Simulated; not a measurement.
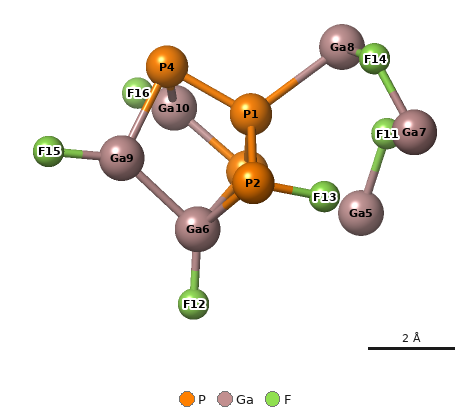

**Figure 1.** The starting structure (ball-and-stick view, seen at a tilt; atoms are numbered from 1 in the order of the input). Sticks mark near contacts. Bond lengths as drawn: F–Ga 1.77 to 2.06 Å, F–P 1.77 Å, Ga–Ga 2.47 Å, Ga–P 2.32 to 2.75 Å and P–P 2.27 to 2.29 Å.

## Ga6P4F6: molecular dynamics

System: Ga6P4F6 (Ga6P4 zinc blende hole sphere).
Method: RKS revPBE/def2-SVP.

The geometry comes from this level: PBE-D4/def2-SVP. Figures and captions count atoms from 1; the log counts them from 0 in places.

The input:
```yaml
crystal:
  periodic: [false, false, false]
  atoms:
    - {symbol: P, position_ang: [0.382907, 0.728227, -0.157251]}
    - {symbol: P, position_ang: [0.695553, -0.825540, -1.814451]}
    - {symbol: P, position_ang: [-0.934394, -0.489058, 1.227341]}
    - {symbol: P, position_ang: [2.207414, 1.102286, 1.144371]}
    - {symbol: Ga, position_ang: [-3.121832, -0.494005, -0.634344]}
    - {symbol: Ga, position_ang: [0.494717, -2.231011, 0.117913]}
    - {symbol: Ga, position_ang: [-2.000553, 1.603987, -3.407666]}
    - {symbol: Ga, position_ang: [-1.180220, 2.979494, -0.404872]}
    - {symbol: Ga, position_ang: [2.610753, -1.297404, 0.980817]}
    - {symbol: Ga, position_ang: [0.649617, 0.338057, 2.712627]}
    - {symbol: F, position_ang: [-2.689026, 1.439779, -1.186384]}
    - {symbol: F, position_ang: [-0.130116, -3.900349, 0.138477]}
    - {symbol: F, position_ang: [-0.993834, -0.527741, -2.268543]}
    - {symbol: F, position_ang: [-0.873884, 2.913023, -2.430524]}
    - {symbol: F, position_ang: [4.246178, -1.761874, 1.503024]}
    - {symbol: F, position_ang: [0.636729, 0.422119, 4.479476]}
basis:
  gaussian: {orbitals: def2-SVP}
hamiltonian: {xc: {name: revPBE}}
md: {timestep: 0.5 fs, n_steps: 15, ensemble: nvt_langevin, temperature: 300, initial_velocities: maxwell_boltzmann, friction: 0.01, seed: 113}
scf: {omitted_lower_state_checks: [starts]}
```

Machine: 2 CPU threads and a GPU, shared host.

Run as:
```bash
dft run in.yaml --threads 2 --pin off --events-out ev --progress --plain --max-ram 32768MiB --backend cuda --devices 0, --max-vram 18GiB
```

Output:
```
Functional definition: revPBE
  name "revPBE"
  cite "Zhang & Yang, Phys. Rev. Lett. 80, 890 (1998) doi:10.1103/PhysRevLett.80.890"
  cite "Perdew, Burke & Ernzerhof, Phys. Rev. Lett. 77, 3865 (1996) doi:10.1103/PhysRevLett.77.3865"
  parameter kappa = 1.245
  parameter beta = 0.06672455060314922
  exchange = pbe_x(kappa = kappa, mu = beta*pi^2/3)
  correlation = pbe_c(beta = beta)
these checks for a lower state are left out or cut short: starts
3846 factors; their error is unknown
mean field evaluation 1: about -367622.1094 eV, gradient 1.0e2 eV
mean field evaluation 2: about -367401.8895 eV, gradient 3.6e2 eV
mean field evaluation 4: about -367634.0047 eV, gradient 3.4e1 eV
mean field evaluation 8: about -367636.6519 eV, gradient 9.1e-1 eV
mean field evaluation 16: about -367636.4547 eV, gradient 7.0e-3 eV
mean field -367636.45473641 eV, -13510.3905186239 hartree, gradient 3.3e-5 eV, S^2 0.000000; 0 other end points of the search recorded, 0 dependent functions left out
the calculation of the forces begins
reference -367636.45482124 eV, -13510.3905217413 hartree; 150, 150 occupied and 198, 198 virtual orbitals, 3846 factors
md step     0: t =     0.00 fs  T =   281.3 K  F+E_penalty+E_count = -367636.45473641 eV  E_kin = 0.581670 eV  (35 SCF iters)
these checks for a lower state are left out or cut short: starts, cluster_reference, orbital_swaps, neighbouring_geometries, increment
3846 factors; their error is unknown
mean field -367636.45267284 eV, -13510.3904427893 hartree, gradient 5.3e-5 eV, S^2 0.000000; 0 other end points of the search recorded, 0 dependent functions left out
[... from here on the field's lines of each further geometry are left out, up to the last ...]
md step     1: t =     0.50 fs  T =   270.5 K  F+E_penalty+E_count = -367636.45267284 eV  E_kin = 0.559493 eV  (32 SCF iters)
md step     2: t =     1.00 fs  T =   283.5 K  F+E_penalty+E_count = -367636.44998241 eV  E_kin = 0.586269 eV  (32 SCF iters)
md step     3: t =     1.50 fs  T =   285.0 K  F+E_penalty+E_count = -367636.44648875 eV  E_kin = 0.589357 eV  (32 SCF iters)
md step     4: t =     2.00 fs  T =   279.7 K  F+E_penalty+E_count = -367636.44242675 eV  E_kin = 0.578496 eV  (32 SCF iters)
md step     5: t =     2.50 fs  T =   274.9 K  F+E_penalty+E_count = -367636.43794813 eV  E_kin = 0.568559 eV  (32 SCF iters)
md step     6: t =     3.00 fs  T =   283.8 K  F+E_penalty+E_count = -367636.43294492 eV  E_kin = 0.586925 eV  (32 SCF iters)
md step     7: t =     3.50 fs  T =   276.7 K  F+E_penalty+E_count = -367636.42724906 eV  E_kin = 0.572289 eV  (32 SCF iters)
md step     8: t =     4.00 fs  T =   263.9 K  F+E_penalty+E_count = -367636.42106319 eV  E_kin = 0.545887 eV  (32 SCF iters)
md step     9: t =     4.50 fs  T =   268.0 K  F+E_penalty+E_count = -367636.41440089 eV  E_kin = 0.554165 eV  (32 SCF iters)
md step    10: t =     5.00 fs  T =   272.2 K  F+E_penalty+E_count = -367636.40723429 eV  E_kin = 0.563000 eV  (32 SCF iters)
md step    11: t =     5.50 fs  T =   271.0 K  F+E_penalty+E_count = -367636.39990041 eV  E_kin = 0.560388 eV  (32 SCF iters)
md step    12: t =     6.00 fs  T =   273.6 K  F+E_penalty+E_count = -367636.39205372 eV  E_kin = 0.565754 eV  (32 SCF iters)
md step    13: t =     6.50 fs  T =   267.7 K  F+E_penalty+E_count = -367636.38358888 eV  E_kin = 0.553728 eV  (32 SCF iters)
md step    14: t =     7.00 fs  T =   263.2 K  F+E_penalty+E_count = -367636.37481100 eV  E_kin = 0.544335 eV  (32 SCF iters)
the calculation of the forces begins
reference -367636.36568245 eV, -13510.3872459511 hartree; 150, 150 occupied and 198, 198 virtual orbitals, 3846 factors
these checks for a lower state are left out or cut short: starts
3846 factors; their error is unknown
mean field -367636.36559752 eV, -13510.3872428300 hartree, gradient 5.1e-5 eV, S^2 0.000000; 0 other end points of the search recorded, 0 dependent functions left out
the calculation of the forces begins
reference -367636.36568245 eV, -13510.3872459511 hartree; 150, 150 occupied and 198, 198 virtual orbitals, 3846 factors
md step    15: t =     7.50 fs  T =   266.9 K  F+E_penalty+E_count = -367636.36559752 eV  E_kin = 0.551893 eV  (15 SCF iters)
```

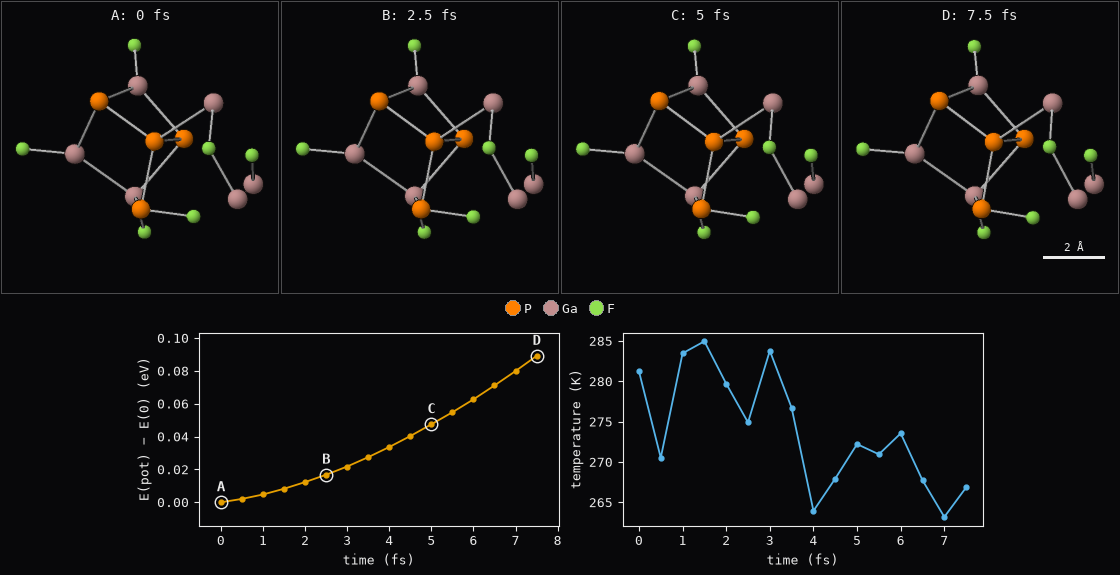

**Figure 2.** Frames of the molecular dynamics (ball-and-stick, seen at a tilt) above the curves, on which the letters mark them. The trajectory kept here has 16 frames over 7.5 fs. The temperature starts at 281 K, ranges from 263 to 285 K and averages 268 K over the second half. The potential energy ends 0.089 eV above its first value. After an unweighted best fit of the last frame on the first, the root-mean-square displacement is 0.03 Å, and F14 has moved furthest (0.07 Å).

```
Total energy: -367636.36568245 eV, -13510.3872459511 hartree
Atom 0 at     0.403452     0.701987    -0.166004 Å, force    -0.281921     0.398635     0.178020 eV/Å
Atom 1 at     0.670412    -0.830200    -1.800164 Å, force     0.816971    -0.363536    -0.330584 eV/Å
Atom 2 at    -0.954811    -0.483770     1.224334 Å, force    -0.027424     0.056597     0.015204 eV/Å
Atom 3 at     2.209468     1.126184     1.138458 Å, force     0.122270    -0.036050     0.046557 eV/Å
Atom 4 at    -3.151238    -0.486176    -0.637093 Å, force     0.032252    -0.000119     0.134306 eV/Å
Atom 5 at     0.496239    -2.216098     0.131178 Å, force    -0.086843    -0.455953     0.066176 eV/Å
Atom 6 at    -2.000880     1.595932    -3.417066 Å, force    -0.040246     0.104388     0.018745 eV/Å
Atom 7 at    -1.148164     2.965168    -0.405685 Å, force    -0.045269     0.242967     0.492959 eV/Å
Atom 8 at     2.613381    -1.286852     0.987025 Å, force    -0.167206     0.037689    -0.030964 eV/Å
Atom 9 at     0.641100     0.365861     2.713619 Å, force    -0.060960    -0.083656    -1.157698 eV/Å
Atom 10 at    -2.639441     1.442153    -1.206218 Å, force    -0.259268    -0.171012    -0.066403 eV/Å
Atom 11 at    -0.116898    -3.908496     0.132351 Å, force     0.032240     0.086153     0.022547 eV/Å
Atom 12 at    -0.979804    -0.585764    -2.277137 Å, force    -0.566988     0.114824    -0.165075 eV/Å
Atom 13 at    -0.898884     2.924451    -2.380303 Å, force     0.147878     0.097054    -0.611982 eV/Å
Atom 14 at     4.228589    -1.787546     1.518998 Å, force     0.385262    -0.088202     0.116789 eV/Å
Atom 15 at     0.639755     0.405698     4.445325 Å, force    -0.000747     0.060218     1.271404 eV/Å
Dipole moment:    -0.895472     0.637794    -0.672413 e Å
Checks for a lower state left out: starts
```

Trajectory as extended XYZ (Å, eV, eV/Å), 6 of the 16 frames kept, from step=0 to step=15:
```
16
Properties=species:S:1:pos:R:3:forces:R:3 step=0 time_fs=0.0 energy=-367636.45474 temperature=281.2
P     0.3829    0.7282   -0.1573    0.0661   0.0483   0.0187
P     0.6956   -0.8255   -1.8145    0.1556  -0.0602  -0.1477
P    -0.9344   -0.4891    1.2273   -0.2475  -0.0498  -0.0249
P     2.2074    1.1023    1.1444    0.1507   0.1447   0.0133
Ga   -3.1218   -0.4940   -0.6343   -0.0410  -0.0799   0.0960
Ga    0.4947   -2.2310    0.1179    0.0541   0.0051   0.0113
Ga   -2.0006    1.6040   -3.4077   -0.1311  -0.0117  -0.1448
Ga   -1.1802    2.9795   -0.4049   -0.0345   0.2070   0.1297
Ga    2.6108   -1.2974    0.9808   -0.0241  -0.0187  -0.0369
Ga    0.6496    0.3381    2.7126   -0.0033   0.0257  -0.0090
F    -2.6890    1.4398   -1.1864   -0.0962   0.0198  -0.0490
F    -0.1301   -3.9003    0.1385   -0.0852  -0.2521   0.0025
F    -0.9938   -0.5277   -2.2685   -0.0991  -0.0354  -0.0831
F    -0.8739    2.9130   -2.4305    0.0975   0.1221  -0.1027
F     4.2462   -1.7619    1.5030    0.2399  -0.0770   0.0747
F     0.6367    0.4221    4.4795   -0.0020   0.0120   0.2519
16
Properties=species:S:1:pos:R:3:forces:R:3 step=3 time_fs=1.5 energy=-367636.44649 temperature=285.0
P     0.3868    0.7225   -0.1609   -0.0030   0.1242   0.0740
P     0.6895   -0.8262   -1.8111    0.3029  -0.1287  -0.1965
P    -0.9376   -0.4884    1.2269   -0.2152  -0.0258  -0.0224
P     2.2073    1.1060    1.1420    0.1499   0.1116   0.0179
Ga   -3.1285   -0.4919   -0.6342   -0.0269  -0.0665   0.1067
Ga    0.4948   -2.2276    0.1210    0.0365  -0.0727   0.0221
Ga   -2.0003    1.6024   -3.4090   -0.1134   0.0116  -0.1131
Ga   -1.1737    2.9765   -0.4049   -0.0364   0.2153   0.2039
Ga    2.6123   -1.2963    0.9817   -0.0978   0.0050  -0.0514
Ga    0.6482    0.3430    2.7122   -0.0113   0.0044  -0.2105
F    -2.6790    1.4401   -1.1896   -0.1284  -0.0152  -0.0548
F    -0.1273   -3.9007    0.1360   -0.0692  -0.2055   0.0068
F    -0.9905   -0.5381   -2.2700   -0.2038  -0.0067  -0.1035
F    -0.8789    2.9148   -2.4189    0.1072   0.1164  -0.2051
F     4.2423   -1.7660    1.5056    0.3110  -0.0915   0.0966
F     0.6383    0.4184    4.4725   -0.0023   0.0241   0.4291
16
Properties=species:S:1:pos:R:3:forces:R:3 step=6 time_fs=3.0 energy=-367636.43295 temperature=283.8
P     0.3909    0.7169   -0.1632   -0.0724   0.1987   0.1073
P     0.6839   -0.8275   -1.8081    0.4444  -0.1901  -0.2362
P    -0.9411   -0.4874    1.2261   -0.1806  -0.0041  -0.0128
P     2.2076    1.1107    1.1395    0.1425   0.0707   0.0323
Ga   -3.1349   -0.4904   -0.6347   -0.0109  -0.0488   0.1153
Ga    0.4945   -2.2245    0.1238    0.0166  -0.1593   0.0336
Ga   -2.0008    1.6008   -3.4105   -0.0932   0.0370  -0.0790
Ga   -1.1672    2.9739   -0.4044   -0.0374   0.2202   0.2709
Ga    2.6132   -1.2949    0.9830   -0.1535   0.0258  -0.0596
Ga    0.6464    0.3484    2.7123   -0.0146  -0.0160  -0.4544
F    -2.6686    1.4406   -1.1940   -0.1628  -0.0550  -0.0570
F    -0.1251   -3.9017    0.1335   -0.0491  -0.1480   0.0117
F    -0.9873   -0.5497   -2.2714   -0.3065   0.0232  -0.1233
F    -0.8836    2.9163   -2.4081    0.1160   0.1110  -0.3047
F     4.2387   -1.7702    1.5083    0.3643  -0.1014   0.1130
F     0.6394    0.4151    4.4650   -0.0027   0.0362   0.6430
16
Properties=species:S:1:pos:R:3:forces:R:3 step=9 time_fs=4.5 energy=-367636.41440 temperature=268.0
P     0.3947    0.7113   -0.1647   -0.1338   0.2771   0.1337
P     0.6797   -0.8283   -1.8054    0.5722  -0.2507  -0.2695
P    -0.9452   -0.4861    1.2248   -0.1406   0.0114   0.0009
P     2.2081    1.1166    1.1386    0.1292   0.0225   0.0391
Ga   -3.1409   -0.4890   -0.6355    0.0052  -0.0308   0.1223
Ga    0.4946   -2.2215    0.1264   -0.0165  -0.2654   0.0421
Ga   -2.0016    1.5991   -3.4128   -0.0706   0.0639  -0.0404
Ga   -1.1610    2.9715   -0.4044   -0.0381   0.2251   0.3382
Ga    2.6134   -1.2930    0.9847   -0.1865   0.0466  -0.0591
Ga    0.6445    0.3536    2.7126   -0.0216  -0.0358  -0.7139
F    -2.6581    1.4412   -1.1974   -0.1973  -0.0951  -0.0614
F    -0.1226   -3.9041    0.1316   -0.0202  -0.0652   0.0162
F    -0.9839   -0.5615   -2.2734   -0.3986   0.0535  -0.1403
F    -0.8886    2.9188   -2.3984    0.1220   0.1024  -0.4061
F     4.2349   -1.7749    1.5114    0.3987  -0.1061   0.1230
F     0.6407    0.4124    4.4573   -0.0035   0.0464   0.8750
16
Properties=species:S:1:pos:R:3:forces:R:3 step=12 time_fs=6.0 energy=-367636.39205 temperature=273.6
P     0.3990    0.7064   -0.1658   -0.2037   0.3477   0.1647
P     0.6750   -0.8288   -1.8023    0.7008  -0.3147  -0.3047
P    -0.9499   -0.4846    1.2244   -0.0890   0.0299   0.0077
P     2.2089    1.1217    1.1386    0.1207  -0.0137   0.0407
Ga   -3.1463   -0.4875   -0.6360    0.0185  -0.0154   0.1284
Ga    0.4954   -2.2189    0.1291   -0.0551  -0.3701   0.0527
Ga   -2.0015    1.5973   -3.4153   -0.0533   0.0866  -0.0078
Ga   -1.1544    2.9685   -0.4048   -0.0410   0.2325   0.4084
Ga    2.6135   -1.2903    0.9859   -0.1858   0.0497  -0.0473
Ga    0.6425    0.3593    2.7128   -0.0365  -0.0573  -0.9370
F    -2.6486    1.4414   -1.2016   -0.2281  -0.1322  -0.0646
F    -0.1196   -3.9069    0.1315    0.0096   0.0211   0.0197
F    -0.9814   -0.5738   -2.2753   -0.4877   0.0849  -0.1544
F    -0.8936    2.9214   -2.3896    0.1320   0.0974  -0.5048
F     4.2319   -1.7809    1.5146    0.4010  -0.1004   0.1227
F     0.6406    0.4087    4.4508   -0.0024   0.0540   1.0755
16
Properties=species:S:1:pos:R:3:forces:R:3 step=15 time_fs=7.5 energy=-367636.36560 temperature=266.9
P     0.4035    0.7020   -0.1660   -0.2819   0.3986   0.1780
P     0.6704   -0.8302   -1.8002    0.8170  -0.3635  -0.3306
P    -0.9548   -0.4838    1.2243   -0.0274   0.0566   0.0152
P     2.2095    1.1262    1.1385    0.1223  -0.0360   0.0466
Ga   -3.1512   -0.4862   -0.6371    0.0323  -0.0001   0.1343
Ga    0.4962   -2.2161    0.1312   -0.0868  -0.4560   0.0662
Ga   -2.0009    1.5959   -3.4171   -0.0402   0.1044   0.0187
Ga   -1.1482    2.9652   -0.4057   -0.0453   0.2430   0.4930
Ga    2.6134   -1.2869    0.9870   -0.1672   0.0377  -0.0310
Ga    0.6411    0.3659    2.7136   -0.0610  -0.0837  -1.1577
F    -2.6394    1.4422   -1.2062   -0.2593  -0.1710  -0.0664
F    -0.1169   -3.9085    0.1324    0.0322   0.0862   0.0225
F    -0.9798   -0.5858   -2.2771   -0.5670   0.1148  -0.1651
F    -0.8989    2.9245   -2.3803    0.1479   0.0971  -0.6120
F     4.2286   -1.7875    1.5190    0.3853  -0.0882   0.1168
F     0.6398    0.4057    4.4453   -0.0007   0.0602   1.2714
```

Key numbers:

- outcome: finished
- mean temperature over the second half: 268 K
- trajectory: 15 steps, 7.5 fs
- ensemble: nvt_langevin
- temperature in the input: 300 K
- time step: 0.5 fs
- potential energy (last step): −367636.3657 eV
- SCF solution under orbital rotations (last step): stable
- largest force (length of the vector) (last step): 1.273 eV/Å
- dipole moment (last step): 6.19 D
- wall time: 42 s (CPU time 51 s)
- peak memory: 1 GiB

Remarks:

So short a trajectory is not equilibrated. The logged temperature at the start can lie below the typed one, since it is counted over all degrees of freedom.

Hardware: one NVIDIA H100 GPU, with 2 threads of AMD EPYC 7R13. The machine and GPU were shared, and the program was a development build.
